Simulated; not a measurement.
**Hf3Si2F: band-structure calculation**

Hf3Si2F (P-6m2, 6 atoms in the cell), computed with DFT PBE, scalar-relativistic, plane waves, PAW, no spin polarisation.

The structure was made by a generator, so it may or may not be a known phase.

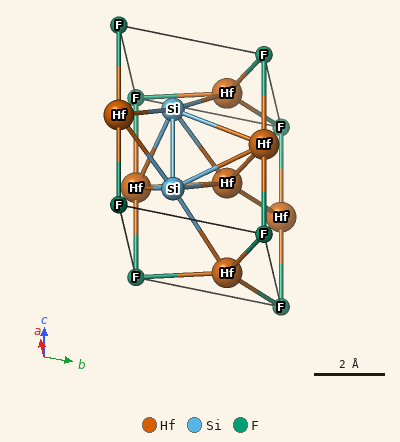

**Figure 1.** The input geometry (ball-and-stick view of the cell of the calculation, seen at an oblique angle).

Input file:
```yaml
crystal:
  lattice:
    - [4.5411055463, 0.0, 0.0]
    - [-2.2705527731, 3.9327127643, 0.0]
    - [0.0, 0.0, 5.7900590288]
  atoms:
    - { symbol: Hf, position: [0.0, 0.0, 0.5] }
    - { symbol: Hf, position: [0.3333333333, 0.6666666667, 0.0] }
    - { symbol: Hf, position: [0.3333333333, 0.6666666667, 0.5] }
    - { symbol: Si, position: [0.6666666667, 0.3333333333, 0.2794774863] }
    - { symbol: Si, position: [0.6666666667, 0.3333333333, 0.7205225137] }
    - { symbol: F, position: [0.0, 0.0, 0.0] }
basis:
  ecutwfc: 420
kpoints:
  mp_grid: { grid: [12, 12, 8] }
  band_path:
    path:
      - [[0.0, 0.0, 0.0], [0.5, 0.0, 0.0], [0.33333333, 0.33333333, 0.0], [0.0, 0.0, 0.0], [0.0, 0.0, 0.5], [0.5, 0.0, 0.5], [0.33333333, 0.33333333, 0.5], [0.0, 0.0, 0.5]]
      - [[0.5, 0.0, 0.5], [0.5, 0.0, 0.0]]
      - [[0.33333333, 0.33333333, 0.5], [0.33333333, 0.33333333, 0.0]]
    npoints: 14
hamiltonian:
  xc: pbe
scf:
  occupations: { method: gaussian, width: 0.1 }
  n_extra_bands: 15
output:
  forces: true
  stress: true
  eigenvalues: true
  populations: true
  dos: { projected: true, de: 0.02, nscf_kmesh: { grid: [15, 15, 10] } }
  bader: true
  write_density: true
  write_potential: true
  elf: true
  volumetric_format: npy
```

Machine: 1 thread of Intel Xeon (Granite Rapids), 192 GiB of memory available, shared host.

Command:
```bash
dft run input.yaml --threads 1 --pin off --max-ram 2560MiB --backend cpu --events-out ev --progress --plain --runs-dir out
```

Output:
```
scf.n_extra_bands = 15 over 47 filled bands (N_el = 93.0): the run solves 62 bands
Engine: dft, x86_64-unknown-linux-gnu
Pseudopotentials: kind: paw
Pseudopotential: Hf, paw, valence charge 26, recommended cutoff 420 eV (normal), Hf.paw
Pseudopotential: Si, paw, valence charge 4, recommended cutoff 420 eV (normal), Si.paw
Pseudopotential: F, paw, valence charge 7, recommended cutoff 420 eV (normal), F.paw
Functional definition: PBE
  parameter kappa = 0.804
  parameter beta = 0.06672455060314922
  exchange = pbe_x(kappa = kappa, mu = beta*pi^2/3)
  correlation = pbe_c(beta = beta)
Crystal: 6 atoms, lattice volume = 103.404 Å³
Basis set: ecut = 420 eV, 2029 PW (Γ), exchange–correlation on 64×64×80 points (8 copies of the dense FFT grid, shifted against one another)
Bands: 62, of which v1, the nominal top of the filled ones, is band 47 counted from 1 (46 counted from 0)
Symmetry: 12 space group operations
Space group: P-6m2 (ITA 187), of the structure as read, at distance tolerance 4.7e-5 Å
k-points: 95 of 1152 (time reversal used)
Non-local potential: Hf, projectors of the file, l = 0: 3, l = 1: 2, l = 2: 2, l = 3: 3
Non-local potential: Si, projectors of the file, l = 0: 2, l = 1: 2, l = 2: 2
Non-local potential: F, projectors of the file, l = 0: 2, l = 1: 2, l = 2: 1
PAW form: soft (Blöchl's): semilocal exchange-correlation on the pseudo side does not see the compensation charge
PAW one-centre angular grid: Hf, 590 points (default); XC on 64 Gauss nodes
PAW one-centre angular grid: Si, 110 points (default); XC on 64 Gauss nodes
PAW one-centre angular grid: F, 110 points (default); XC on 64 Gauss nodes
Initial density: superposition of atomic densities (neutral atoms: chi_scale 0, normalization atom), corrected by the library's trained network
Initial wavefunctions: pseudopotential atomic-orbital guess
Functional: x = pbe(κ = 0.804, μ = 0.2195149727645171), c = pbe(β = 0.06672455060314922)
SCF iter   1: F=—  HF=-49243.782109 eV  |F-HF|=—  |Δ(HF+E_count)|=         —  Δρ=6.94e-3  dr2=7.42e-2  ethr=1.77e-3  ⟨swp⟩=5.4  Hψ=20642  notcnv=0  defer=33
preconditioner: auto → Kerker (q_TF=auto, 2.680 Å⁻¹)  [metal: Δε(μ)=0.011 eV  Ē_g=17.633 eV  σ=0.100 eV  W_gap=0.06  n_scr=22 (ndim 8)  ℏωp=34.1 eV  f_vac=0.000  D(μ)=3.16/eV (n_scr^D=22)]
SCF iter   2: F=—  HF=-49243.771718 eV  |F-HF|=—  |Δ(HF+E_count)|=   1.04e-2  Δρ=3.57e-3  dr2=1.64e-2  ethr=7.98e-5  ⟨swp⟩=1.6  Hψ=6905  notcnv=0  defer=119
SCF iter   3: F=—  HF=-49243.769766 eV  |F-HF|=—  |Δ(HF+E_count)|=   1.95e-3  Δρ=1.53e-3  dr2=4.19e-3  ethr=1.76e-5  ⟨swp⟩=2.1  Hψ=8153  notcnv=0  defer=119
SCF iter   4: F=—  HF=-49243.768684 eV  |F-HF|=—  |Δ(HF+E_count)|=   1.08e-3  Δρ=6.69e-4  dr2=1.09e-3  ethr=4.50e-6  ⟨swp⟩=2.0  Hψ=8504  notcnv=0  defer=119
SCF iter   5: F=—  HF=-49243.768471 eV  |F-HF|=—  |Δ(HF+E_count)|=   2.13e-4  Δρ=4.66e-4  dr2=1.98e-4  ethr=1.17e-6  ⟨swp⟩=2.0  Hψ=7981  notcnv=0  defer=119
SCF iter   6: F=—  HF=-49243.768403 eV  |F-HF|=—  |Δ(HF+E_count)|=   6.71e-5  Δρ=1.57e-4  dr2=4.59e-5  ethr=2.13e-7  ⟨swp⟩=2.0  Hψ=8349  notcnv=0  defer=119
SCF iter   7: F=—  HF=-49243.768496 eV  |F-HF|=—  |Δ(HF+E_count)|=   9.31e-5  Δρ=7.28e-5  dr2=8.52e-6  ethr=4.94e-8  ⟨swp⟩=2.1  Hψ=9380  notcnv=0  defer=121
SCF iter   8: F=—  HF=-49243.768495 eV  |F-HF|=—  |Δ(HF+E_count)|=   1.59e-6  Δρ=5.52e-5  dr2=3.14e-6  ethr=9.16e-9  ⟨swp⟩=2.0  Hψ=9622  notcnv=0  defer=122
SCF iter   9: F=—  HF=-49243.768493 eV  |F-HF|=—  |Δ(HF+E_count)|=   1.71e-6  Δρ=1.64e-5  dr2=3.19e-7  ethr=3.37e-9  ⟨swp⟩=2.0  Hψ=9572  notcnv=0  defer=122
SCF iter  10: F=—  HF=-49243.768493 eV  |F-HF|=—  |Δ(HF+E_count)|=   1.74e-8  Δρ=7.00e-6  dr2=6.32e-8  ethr=1.08e-10  ⟨swp⟩=14.9  Hψ=49246  notcnv=0
SCF iter  11: F=-49243.768493 eV  HF=-49243.768493 eV  |F-HF|=4.61e-8  |Δ(HF+E_count)|=   2.01e-8  Δρ=4.52e-6  dr2=1.81e-8  ethr=6.79e-11  ⟨swp⟩=9.6  Hψ=40648  notcnv=0
SCF 1 converged in 11 iterations: F = -49243.768493 eV  dr2 = 1.81e-8
  greatest PAW one-centre occupation: 0.998 electrons in one spin orbital (limit 2), on the Hf atom at site 1 (counted from 0), in its partial waves of l = 3
```

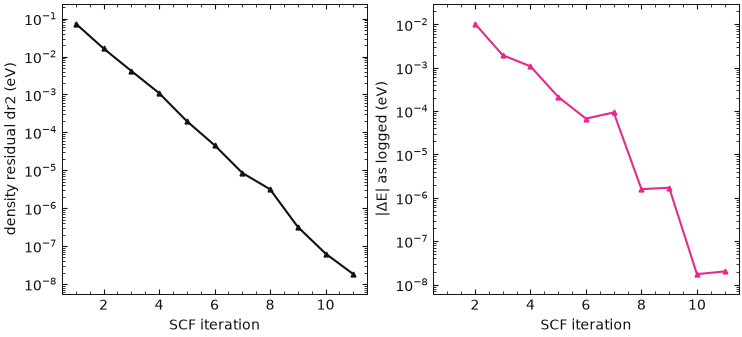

**Figure 2.** Convergence of the self-consistent field: density residual dr2 and size of the energy change against the SCF iteration. The residual falls at every step.

```
NSCF: frozen V_eff on 129 k-points
NSCF: frozen V_eff on 162 k-points
SCF converged after 11 iterations
Free energy (F): -49243.768493 eV
Harris-Foulkes:  -49243.768493 eV  (|F-HF|=4.61e-8)
Internal energy: -49243.752597 eV  (E = F + TS)
E sigma→0 (E₀):  -49243.760545 eV
Entropy (-TS):   -0.015897 eV (-2.649 meV/atom)
Fermi energy:    16.439943 eV
--- Per-component energies (eV) ---
  E_band       = -65.467709
  E_kinetic    = 1566.852790
  E_local      = -19158.968389  (includes V_loc(G=0)·N_el)
  E_nonlocal   = -3609.775648
  E_hartree    = 8969.090001
  E_xc         = -1093.021066
  E_vxc        = -998.248872  (∫ρ·V_xc dr)
  E_paw        = -22008.474192  (= ΣΔE_a)
  E_vpaw       = 4196.500375  (= ΣTr[D̂ρ^β])
  E_aug_tail   = 0.002041  (compensation charges beyond the density's cutoff)
  E_ewald      = -13909.458133
  E_smearing   = -0.015897  (= −TS)
  E_closure    = -0.000000  (closes the sum)
  Σ components = -49243.768493   (vs F -49243.768493, Δ=0.00e0)
--- Forces (eV/Å), atoms counted from 1 ---
  atom   1  Hf     0.00000000     0.00000000     0.00000000
  atom   2  Hf    -0.00000000    -0.00000000     0.00000000
  atom   3  Hf     0.00000000    -0.00000000     0.00000000
  atom   4  Si    -0.00000000    -0.00000000    -0.00873294
  atom   5  Si     0.00000000    -0.00000000     0.00873294
  atom   6  F      0.00000000     0.00000000     0.00000000
  max |Σ_I F_I| component: 1.27e-16 eV/Å
--- Stress (GPa, compression-positive) ---
        0.031704       0.000000       0.000000
        0.000000       0.031704       0.000000
        0.000000       0.000000      -0.008249
  P = ⅓ Tr σ = 0.0184 GPa (0.184 kbar)
--- Band table (eV; the first three rows and the last of 95) ---
  k-point 0: bands = ["-46.7913", "-45.6719", "-44.8122", "-15.4662", "-15.4662", "-15.3294", "-14.8534", "-14.8534", "-14.4762", "-13.3852", "-13.3191", "-13.3191", "-7.5123", "3.1635", "3.1670", "3.2316", "3.2316", "3.2700", "3.2700", "3.2790", "4.3278", "4.3462", "4.3462", "4.3793", "4.3793", "4.3804", "4.4042", "5.1205", "5.1401", "5.1591", "5.1591", "5.1975", "5.1975", "5.2078", "5.9361", "9.6431", "10.2785", "10.2785", "11.4387", "11.9813", "13.2255", "13.2255", "14.3096", "14.4527", "14.4527", "15.8900", "15.8900", "17.6323", "17.6323", "17.9559", "17.9559", "18.0737", "18.6363", "20.1893", "20.1893", "21.3296", "21.3296", "21.6412", "21.9926", "22.9073", "23.0929", "23.0929"]
  k-point 1: bands = ["-46.7912", "-45.6719", "-44.8123", "-15.4658", "-15.4658", "-15.3134", "-14.8538", "-14.8538", "-14.4790", "-13.4034", "-13.3193", "-13.3193", "-7.5106", "3.1636", "3.1670", "3.2316", "3.2316", "3.2699", "3.2699", "3.2785", "4.3279", "4.3463", "4.3463", "4.3793", "4.3793", "4.3805", "4.4042", "5.1209", "5.1401", "5.1590", "5.1590", "5.1972", "5.1972", "5.2068", "5.9737", "9.4790", "10.2764", "10.2764", "11.1196", "12.5487", "13.2200", "13.2200", "14.4731", "14.5377", "14.5377", "15.8236", "15.8236", "17.7771", "17.7771", "17.8481", "17.8481", "18.0847", "18.7226", "19.7743", "19.7743", "21.2042", "21.7086", "21.8700", "21.8700", "22.4211", "22.9246", "22.9246"]
  k-point 2: bands = ["-46.7911", "-45.6719", "-44.8125", "-15.4648", "-15.4648", "-15.2731", "-14.8546", "-14.8546", "-14.4866", "-13.4481", "-13.3196", "-13.3196", "-7.5064", "3.1638", "3.1670", "3.2316", "3.2316", "3.2697", "3.2697", "3.2772", "4.3282", "4.3464", "4.3464", "4.3794", "4.3794", "4.3808", "4.4042", "5.1217", "5.1401", "5.1589", "5.1589", "5.1965", "5.1965", "5.2045", "6.0721", "9.1125", "10.2717", "10.2717", "10.8381", "13.2077", "13.2077", "13.4602", "14.7676", "14.7676", "14.9332", "15.7084", "15.7084", "17.4864", "17.4864", "18.0341", "18.1144", "18.1144", "18.9491", "19.3208", "19.3208", "20.3056", "20.7179", "21.8527", "22.4615", "22.4615", "22.8027", "22.8027"]
  k-point 94: bands = ["-46.7907", "-45.6463", "-44.8417", "-15.4833", "-15.4727", "-15.2100", "-15.0471", "-14.4512", "-14.4203", "-13.7914", "-13.5642", "-13.0973", "-7.4510", "3.1616", "3.1641", "3.2313", "3.2321", "3.2681", "3.2701", "3.2774", "4.3296", "4.3433", "4.3466", "4.3775", "4.3836", "4.4012", "4.4187", "5.1077", "5.1309", "5.1644", "5.1664", "5.1938", "5.1977", "5.2000", "7.3664", "8.5094", "9.8897", "10.0805", "11.2905", "12.5429", "13.2062", "13.6986", "13.9174", "14.3470", "14.9782", "16.0994", "16.2284", "17.0820", "17.6199", "17.7487", "18.1169", "18.1272", "18.7476", "19.4483", "19.5495", "19.6953", "20.5320", "20.6031", "21.8348", "23.0399", "23.7087", "24.5856"]
--- Löwdin populations: 6 sites ---
  site symbol       q [e]
     0     Hf     25.7204
     1     Hf     25.2551
     2     Hf     26.1079
     3     Si      4.0855
     4     Si      4.0855
     5      F      7.4984
  spilling = 0.002657 (of n_electrons = 93.000000)
--- Bader charges: 6 sites ---
  site symbol  charge [e]  shift [e]
     0     Hf      0.8885     0.0000
     1     Hf      1.4355     0.0000
     2     Hf      0.4052     0.0000
     3     Si     -0.9346     0.0000
     4     Si     -0.9346     0.0000
     5      F     -0.8599     0.0000
  estimated error of the sums over rays = 1.0e-3 e
```

File bader_charges.tsv:
```
# site	symbol	x_ang	y_ang	z_ang	partial_charge_e	electrons	volume_ang3	relative_density_drop	shared_charge_e	partial_wave_shift_e
# quadrature_error_electrons = 1.0e-3
0	Hf	0.0000	0.0000	2.8950	0.88846	71.11154	16.05	-	0.88846	0.00001
1	Hf	0.0000	2.6218	0.0000	1.43551	70.56449	16.78	-	1.43551	0.00001
2	Hf	0.0000	2.6218	2.8950	0.40516	71.59484	16.52	-	0.40516	0.00001
3	Si	2.2706	1.3109	1.6182	-0.93462	14.93462	20.94	-	-0.93462	0.00000
4	Si	2.2706	1.3109	4.1719	-0.93457	14.93457	20.94	-	-0.93457	0.00000
5	F	0.0000	0.0000	0.0000	-0.85994	9.85994	12.18	-	-0.85994	0.00001
```

File populations.tsv:
```
# site	symbol	l	j	q
# orbitals = lowdin
# n_electrons = 93.000000
# spilling = 0.002657
0	Hf	0_5S	-	1.935665
0	Hf	0_6S	-	0.605113
0	Hf	1_5P	-	5.948893
0	Hf	2_5D	-	3.240556
0	Hf	3_4F	-	13.990200
1	Hf	0_5S	-	1.967429
1	Hf	0_6S	-	0.589936
1	Hf	1_5P	-	5.982490
1	Hf	2_5D	-	2.717899
1	Hf	3_4F	-	13.997318
2	Hf	0_5S	-	1.929046
2	Hf	0_6S	-	0.683586
2	Hf	1_5P	-	5.942326
2	Hf	2_5D	-	3.567162
2	Hf	3_4F	-	13.985799
3	Si	0_3S	-	1.292331
3	Si	1_3P	-	2.793211
4	Si	0_3S	-	1.292331
4	Si	1_3P	-	2.793211
5	F	0_2S	-	1.936328
5	F	1_2P	-	5.562028
```

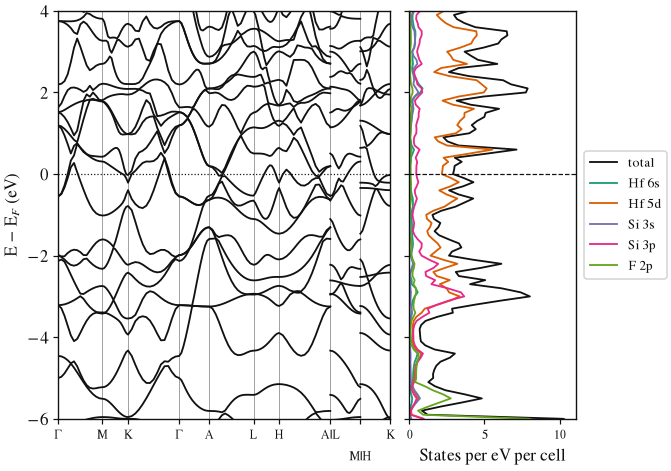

**Figure 3.** Band structure along Γ–M–K–Γ–A–L–H–A|L–M|H–K and density of states (projected on Löwdin-orthogonalised atomic shells), with energies from the Fermi level. Bands cross the Fermi level: a metal at this level of theory.

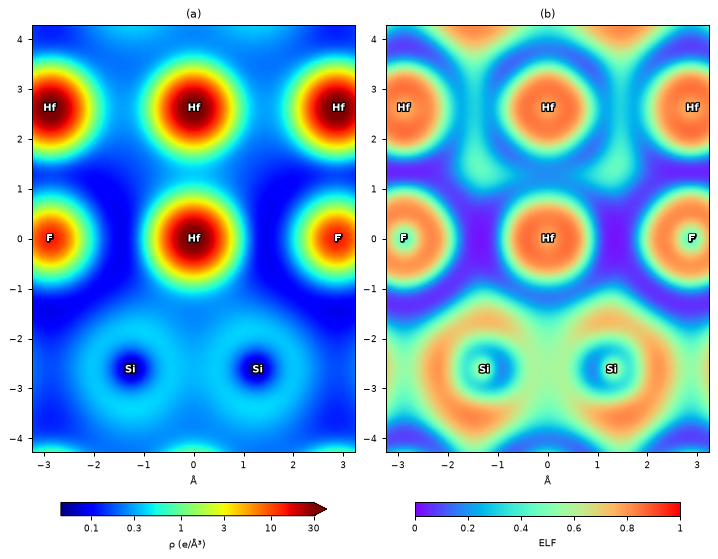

**Figure 4.** (a) valence charge density (pseudo); (b) electron localisation function on the (110) plane of the conventional cell. The section cuts through Hf, Si and F sites. Si–Si (2.55 Å): ρ is about 0.34 e/Å³ halfway, a local maximum along the line; the ELF is about 0.60 at the midpoint. Hf–Hf (2.62 Å): ρ is about 0.38 e/Å³ halfway; the ELF is about 0.20 at the midpoint (no shared electron pair). Hf–F (2.62 Å): ρ is about 0.16 e/Å³ halfway; the ELF is about 0.05 at the midpoint; a polar contact without a shared pair, in a metal. Hf–Si (2.92 Å): ρ is about 0.26 e/Å³ halfway; the ELF is about 0.35 at the midpoint (a polar contact without a shared pair, in a metal). Hf–F (2.90 Å): the density is about 0.09 e/Å³ at the midpoint; the ELF is about 0 at the midpoint; no shared pair; the contact is polar. Away from the nuclei the density in this plane falls to 0.08 e/Å³ at its lowest. The strong features right at Hf lie inside the PAW spheres (semicore, d or f shells) and say nothing about bonding. The fields are those of the smooth PAW valence density.

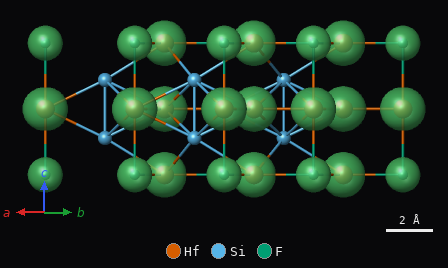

**Figure 5.** Isosurface of the valence electron density at 0.8 e/Å³ (green), seen along [110]. Sticks mark near contacts. The outline is the cell set on symmetry axes. At this value the density breaks into separate islands; it holds about 75 % of the electrons treated as valence (semicore included). It is pinched off along the Si–Si (2.55 Å), Hf–Hf (2.62 Å), Hf–F (2.62 Å) and Hf–Si (2.92 Å) contacts. On the grid the lowest density along these lines, outside the cores, is 0.34 e/Å³ (Si–Si, 2.55 Å), 0.38 e/Å³ (Hf–Hf, 2.62 Å), 0.16 e/Å³ (Hf–F, 2.62 Å) and 0.26 e/Å³ (Hf–Si, 2.92 Å).

Results in brief:

- outcome: converged
- space group (tolerance 0.01 Å): P-6m2 (187)
- electrons treated: 93
- free energy: −49243.7685 eV
- Fermi energy: 16.440 eV
- gap on the k-point mesh: none (metallic)
- pressure: 0.02 GPa
- largest force (length of the vector): 0.009 eV/Å
- wall time: 2.7 min
- peak memory: 0.94 GiB

Notes:

Spin–orbit coupling is left out, which matters for Hf. The cell holds an odd number of electrons but the run has no spin polarisation, so it comes out as a metal.
